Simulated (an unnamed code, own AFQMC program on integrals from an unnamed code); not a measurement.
# AlBH₂ (singlet): AFQMC on the coupled-cluster ladder at angle Al2–B1–H3 = 180.0°, cc-pVDZ, part 2 of 3

unnamed code, Gaussian basis, and an in-house AFQMC program on its integrals; all values are calculated; cc-pVDZ, frozen cores.

## Step 11: Phaseless AFQMC, single-determinant trial on RHF

It reads the integrals that the CCSD(T) run on this determinant wrote.

The run is started by

```bash
$ afqmc ham --method phaseless --trial hf --walkers 140 --populations 1 --least-time 40 --time-step 0.005 --steps-per-block 20 --equilibration-blocks 112 --max-blocks 600 --target-error 0.00102 --factor-cut 1e-05 --seed 6642 --taylor-order 6
```

Standard output:

```text
orbitals 36  electrons 4 4  factors 266 of 401
reference energy -267.60113927 Eh
CCSD correlation -0.17491557 Eh in 15 cycles, weight of the determinant in the CISD state 0.8222
energy of the start -267.601139 Eh
 block  time / (1/Eh)  mean weight  energy / Eh
     1     0.100  1.0004  -267.627270
     2     0.200  1.0012  -267.644685
     3     0.300  1.0000  -267.660065
     4     0.400  1.0000  -267.672265
     5     0.500  1.0004  -267.678626
     6     0.600  1.0009  -267.691267
     7     0.700  1.0016  -267.704960
     8     0.800  1.0007  -267.709075
     9     0.900  0.9996  -267.718360
    10     1.000  1.0006  -267.725856
    18     1.800  0.9999  -267.751838
    35     3.500  1.0007  -267.791539
    52     5.200  1.0004  -267.779175
    69     6.900  0.9988  -267.815048
    86     8.600  1.0013  -267.799235
   103    10.300  1.0010  -267.794106
   120    12.000  1.0003  -267.780144
   137    13.700  1.0008  -267.779183
   154    15.400  0.9993  -267.776981
   171    17.100  1.0001  -267.789931
   188    18.800  0.9978  -267.779033
   205    20.500  1.0009  -267.785078
   222    22.200  1.0006  -267.795867
   239    23.900  0.9994  -267.762944
   256    25.600  1.0000  -267.781900
   273    27.300  0.9998  -267.782101
   290    29.000  0.9999  -267.781971
   307    30.700  1.0000  -267.788152
   324    32.400  1.0014  -267.771361
   341    34.100  1.0000  -267.783258
   358    35.800  1.0003  -267.776142
   375    37.500  1.0002  -267.774869
   392    39.200  0.9996  -267.783362
   409    40.900  0.9997  -267.784166
   426    42.600  1.0009  -267.824406
   443    44.300  0.9995  -267.778969
   460    46.000  0.9995  -267.772930
   477    47.700  1.0001  -267.807459
   494    49.400  0.9998  -267.796135
   511    51.100  0.9994  -267.798526
   528    52.800  0.9995  -267.782446
   545    54.500  0.9999  -267.797534
   562    56.200  0.9996  -267.791469
   579    57.900  1.0001  -267.833723
   596    59.600  1.0005  -267.958088
   613    61.300  0.9999  -267.778237
   630    63.000  1.0005  -267.804503
   647    64.700  1.0008  -267.756802
   664    66.400  1.0003  -267.747417
   681    68.100  1.0004  -267.793482
   698    69.800  1.0003  -267.763436
blocks merged  error / Eh  count
     1  0.000882  600
     2  0.001163  300
     4  0.001541  150
     8  0.001927  75
    16  0.002563  37
    32  0.002688  18
    64  0.003209  9
energy -267.787022 +/- 0.002688 Eh
```

Energy -7286.8561 ± 0.0731 eV. Caveats: constraint bias not in the error; error above the target.

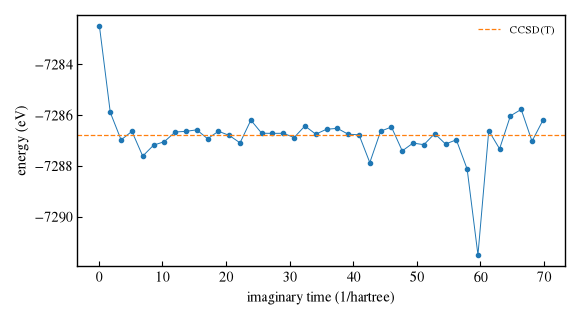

Block energies along the walk.

## Step 12: Free-projection AFQMC, CISD trial on RHF

It reads the integrals that the CCSD(T) run on this determinant wrote.

The run is started by

```bash
$ afqmc ham --method free --trial cisd --walkers 70 --time-step 0.03 --max-blocks 80 --target-error 0.00034 --factor-cut 1e-05 --seed 5724 --times 0,0.3,0.6,1.2,1.8,2.4,3.6,4.8,6 --taylor-order 8
```

Standard output:

```text
orbitals 36  electrons 4 4  factors 266 of 401
reference energy -267.60113927 Eh
CCSD correlation -0.17491557 Eh in 15 cycles, weight of the determinant in the CISD state 0.8222
repeat  energy at the last time / Eh  error
    10  -267.786746  0.001625
    20  -267.785130  0.001046
    30  -267.785122  0.000825
    40  -267.785645  0.000810
    50  -267.785178  0.000780
    60  -267.785486  0.000721
    70  -267.785088  0.000672
    80  -267.784991  0.000656
time / (1/Eh)  energy / Eh  error  mean overlap
  0.00  -267.776007  0.000200  1.2161
  0.30  -267.779894  0.000231  1.2214
  0.60  -267.782078  0.000289  1.2211
  1.20  -267.784258  0.000299  1.2117
  1.80  -267.784979  0.000391  1.2315
  2.40  -267.785543  0.000423  1.2376
  3.60  -267.785792  0.000440  1.2566
  4.80  -267.787184  0.000617  1.2547
  6.00  -267.784991  0.000656  1.2775
energy -267.784991 +/- 0.000656 Eh
```

Energy -7286.8008 ± 0.0178 eV. Caveats: remainder of the start not in the error; error above the target.

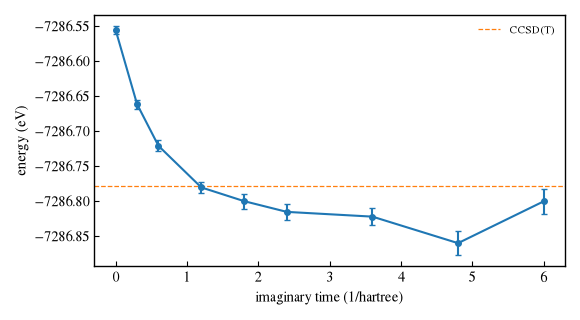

Energy against projection time, with error bars.

## Step 13: Free-projection AFQMC, CISD trial on RHF (settings varied)

It reads the integrals that the CCSD(T) run on this determinant wrote.

The run is started by

```bash
$ afqmc ham --method free --trial cisd --walkers 20 --time-step 0.08 --max-blocks 60 --target-error 0.00068 --factor-cut 0.001 --seed 6726 --times 0.0,0.48,0.96,2.0,3.04,4.0 --taylor-order 10
```

Standard output:

```text
orbitals 36  electrons 4 4  factors 179 of 401
reference energy -267.60113927 Eh
CCSD correlation -0.17489556 Eh in 15 cycles, weight of the determinant in the CISD state 0.8223
repeat  energy at the last time / Eh  error
    10  -267.792680  0.003090
    20  -267.790208  0.003189
    30  -267.786794  0.002206
    40  -267.788753  0.002041
    50  -267.787820  0.001604
    60  -267.787725  0.001385
time / (1/Eh)  energy / Eh  error  mean overlap
  0.00  -267.775180  0.000295  1.2134
  0.48  -267.781154  0.000478  1.2074
  0.96  -267.783394  0.000638  1.1890
  2.00  -267.785534  0.000695  1.1574
  3.04  -267.786607  0.000871  1.1379
  4.00  -267.787725  0.001385  1.1343
energy -267.787725 +/- 0.001385 Eh
```

Energy -7286.8752 ± 0.0377 eV. Caveats: remainder of the start not in the error; error above the target.

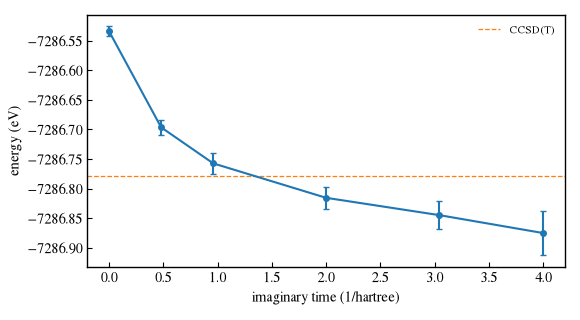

Energy against projection time, with error bars.

## Step 14: Phaseless AFQMC, CISD trial on RHF (settings varied)

It reads the integrals that the CCSD(T) run on this determinant wrote.

The run is started by

```bash
$ afqmc ham --method phaseless --trial cisd --walkers 160 --populations 1 --least-time 40 --time-step 0.02 --steps-per-block 10 --equilibration-blocks 15 --max-blocks 200 --target-error 0.00068 --factor-cut 1e-05 --seed 3284 --release-times 0.2,0.4 --release-step 0.1 --release-every 5 --taylor-order 6
```

Standard output:

```text
orbitals 36  electrons 4 4  factors 266 of 401
reference energy -267.60113927 Eh
CCSD correlation -0.17491557 Eh in 15 cycles, weight of the determinant in the CISD state 0.8222
energy of the start -267.776055 Eh
 block  time / (1/Eh)  mean weight  energy / Eh
     1     0.200  0.9959  -267.774060
     2     0.400  0.9972  -267.773941
     3     0.600  1.0034  -267.774490
     4     0.800  0.9954  -267.775127
     5     1.000  1.0009  -267.776274
     6     1.200  1.0008  -267.776610
     7     1.400  0.9995  -267.777082
     8     1.600  1.0007  -267.777872
     9     1.800  1.0011  -267.779871
    10     2.000  0.9978  -267.781659
    11     2.200  1.0020  -267.782347
    16     3.200  1.0004  -267.790947
    21     4.200  0.9980  -267.784930
    26     5.200  1.0001  -267.783622
    31     6.200  0.9987  -267.782182
    36     7.200  1.0036  -267.783897
    41     8.200  0.9991  -267.786039
    46     9.200  0.9992  -267.786867
    51    10.200  1.0007  -267.785593
    56    11.200  1.0004  -267.785595
    61    12.200  0.9999  -267.782655
    66    13.200  0.9976  -267.782706
    71    14.200  0.9975  -267.788211
    76    15.200  0.9949  -267.781862
    81    16.200  0.9996  -267.780883
    86    17.200  0.9949  -267.781847
    91    18.200  0.9919  -267.783653
    96    19.200  1.0026  -267.785011
   101    20.200  0.9977  -267.780602
   106    21.200  1.0018  -267.784482
   111    22.200  1.0004  -267.785248
   116    23.200  1.0002  -267.787326
   121    24.200  1.0006  -267.783008
   126    25.200  0.9994  -267.790632
   131    26.200  0.9970  -267.783927
   136    27.200  0.9970  -267.786628
   141    28.200  1.0033  -267.784020
   146    29.200  0.9974  -267.778735
   151    30.200  1.0039  -267.783281
   156    31.200  1.0004  -267.785055
   161    32.200  1.0017  -267.784465
   166    33.200  1.0033  -267.783814
   171    34.200  1.0021  -267.787418
   176    35.200  0.9969  -267.785230
   181    36.200  0.9997  -267.782893
   186    37.200  1.0006  -267.781988
   191    38.200  0.9974  -267.781883
   196    39.200  1.0000  -267.783462
   201    40.200  1.0006  -267.784670
   206    41.200  0.9979  -267.783835
   211    42.200  0.9974  -267.782211
blocks merged  error / Eh  count
     1  0.000193  200
     2  0.000246  100
     4  0.000305  50
     8  0.000366  25
    16  0.000455  12
released: time / (1/Eh)  energy / Eh  error  mean overlap
  0.20  -267.784360  0.000395  1.0088
  0.40  -267.784630  0.000415  1.0148
energy -267.784547 +/- 0.000366 Eh
```

Energy -7286.7888 ± 0.0099 eV. Caveats: constraint bias not in the error. The error still grows with block length (0.0083 to 0.0124 eV), so the bar may be too small.

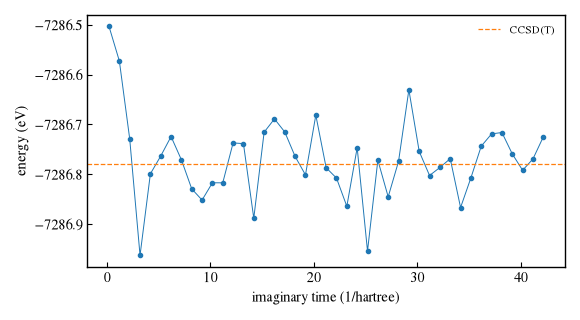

Block energies along the walk.

## Step 15: UHF

The input, in.yaml:

```yaml
crystal:
  periodic: [false, false, false]
  atoms:
    - {symbol: B, position_ang: [0.000000, 0.285752, 1.411356]}
    - {symbol: Al, position_ang: [0.000000, -0.077706, -0.611176]}
    - {symbol: H, position_ang: [0.000000, 0.497497, 2.589653]}
    - {symbol: H, position_ang: [0.000000, -1.482324, -1.367068]}
basis:
  gaussian: {orbitals: cc-pVDZ}
magnetization: {spin_polarized: true, initial_magnetization: 0}
hamiltonian: {xc: hf}
output: {orbitals: {seedname: orbitals}}
```

The run is started by

```bash
$ dft run in.yaml --threads 1 --pin off --events-out ev --progress --plain --max-ram 1382MiB
```

Standard output, cut to the lines that bear on the results:

```text
Functional definition: HF
  name "HF"
  cite "Fock, Z. Phys. 61, 126 (1930) doi:10.1007/BF01340294"
  parent pbe
[...]
401 factors; integrals over basis functions are off by at most 9.8e-4 eV
[...]
mean field -7282.96851385 eV, -267.6441563106 hartree, gradient 7.4e-6 eV, S^2 1.039947; 5 other end points of the search recorded, 0 dependent functions left out
reference -7282.96851385 eV, -267.6441563106 hartree; 10, 10 occupied and 32, 32 virtual orbitals, 401 factors
Total energy: -7282.96851385 eV, -267.6441563106 hartree
```

It took 0.69 s on 1 thread of Intel Xeon Platinum 8488C (Sapphire Rapids), shared host.

From the report: ⟨S²⟩ of the determinant 1.040 (pure singlet: 0.00). The determinant is far from a pure spin state, so its energy mixes those of several spin states (harmless only where they are near-degenerate, as at dissociation).

## Step 16: CCSD(T) on UHF

in.yaml, as its differences from that of step 15:

```diff
@@ -10,3 +10,2 @@
 magnetization: {spin_polarized: true, initial_magnetization: 0}
-hamiltonian: {xc: hf}
-output: {orbitals: {seedname: orbitals}}
+correlation: {method: ccsd_t, electrons: outside_noble_gas, hamiltonian_folder: ham}
```

Same command.

Standard output, cut to the lines that bear on the results:

```text
Functional definition: HF
  name "HF"
  cite "Fock, Z. Phys. 61, 126 (1930) doi:10.1007/BF01340294"
  parent pbe
[...]
401 factors; integrals over basis functions are off by at most 9.8e-4 eV
[...]
mean field -7282.96851385 eV, -267.6441563106 hartree, gradient 1.8e-6 eV, S^2 1.039947; 19 other end points of the search recorded, 0 dependent functions left out
determinant -7282.96851385 eV, -267.6441563106 hartree, with singles and doubles -7286.81973678 eV, -267.7856861429 hartree
[...]
reference -7282.96851385 eV, -267.6441563106 hartree; 4, 4 occupied and 32, 32 virtual orbitals, 401 factors
second order -2.87854522 eV of doubles, -0.00000000 eV of singles
cycle   1  -3.86198846 eV  change   -1.2e-6 eV  update   3.3e-6
perturbative correction -0.13351480 eV, -0.0049065783 hartree
WARN: the results are in doubt because among natural orbitals full CI differs from the method by +0.336 eV
Total energy: -7286.96401710 eV, -267.7909883470 hartree
In doubt: among natural orbitals full CI differs from the method by +0.336 eV
```

It took 5.5 s on 1 thread of Intel Xeon Platinum 8488C (Sapphire Rapids), shared host.

From the report: ⟨S²⟩ of the determinant 1.040 (pure singlet: 0.00); correlation -3.9955 eV; T1 0.046; largest double amplitude 0.11. The determinant is far from a pure spin state, so its energy mixes those of several spin states (harmless only where they are near-degenerate, as at dissociation). Mind the lines of doubt at the end of the log.

This run also writes the integrals to the folder ham.

## Step 17: CCSDT(Q) on UHF

in.yaml, as its differences from that of step 16:

```diff
@@ -10,2 +10,2 @@
 magnetization: {spin_polarized: true, initial_magnetization: 0}
-correlation: {method: ccsd_t, electrons: outside_noble_gas, hamiltonian_folder: ham}
+correlation: {method: ccsdt_q, electrons: outside_noble_gas}
```

Same command.

Standard output, cut to the lines that bear on the results:

```text
Functional definition: HF
  name "HF"
  cite "Fock, Z. Phys. 61, 126 (1930) doi:10.1007/BF01340294"
  parent pbe
[...]
756 factors; integrals over basis functions are off by at most 1.6e-7 eV
[...]
mean field -7282.96854491 eV, -267.6441574520 hartree, gradient 1.6e-6 eV, S^2 1.039947; 21 other end points of the search recorded, 0 dependent functions left out
determinant -7282.96854491 eV, -267.6441574520 hartree, with singles and doubles -7286.81976349 eV, -267.7856871244 hartree
[...]
second order -2.87856771 eV of doubles, -0.00000000 eV of singles
cycle   1  -3.49876724 eV  change   -6.2e-1 eV  update   7.8e-2
[...]
cycle  32  -4.16578367 eV  change    7.4e-7 eV  update   6.6e-7
perturbative correction -0.05889947 eV, -0.0021645154 hartree
WARN: the results are in doubt because among natural orbitals full CI differs from the method by +0.503 eV
Total energy: -7287.19322805 eV, -267.7994116938 hartree
In doubt: among natural orbitals full CI differs from the method by +0.503 eV
```

Wall time 17 s (1 thread of Intel Xeon Platinum 8488C (Sapphire Rapids), shared host).

From the report: ⟨S²⟩ of the determinant 1.040 (pure singlet: 0.00); correlation -4.2247 eV; T1 0.066; largest double amplitude 0.61. The determinant is far from a pure spin state, so its energy mixes those of several spin states (harmless only where they are near-degenerate, as at dissociation). Mind the lines of doubt at the end of the log.

(Part 2 of 3 ends here.)
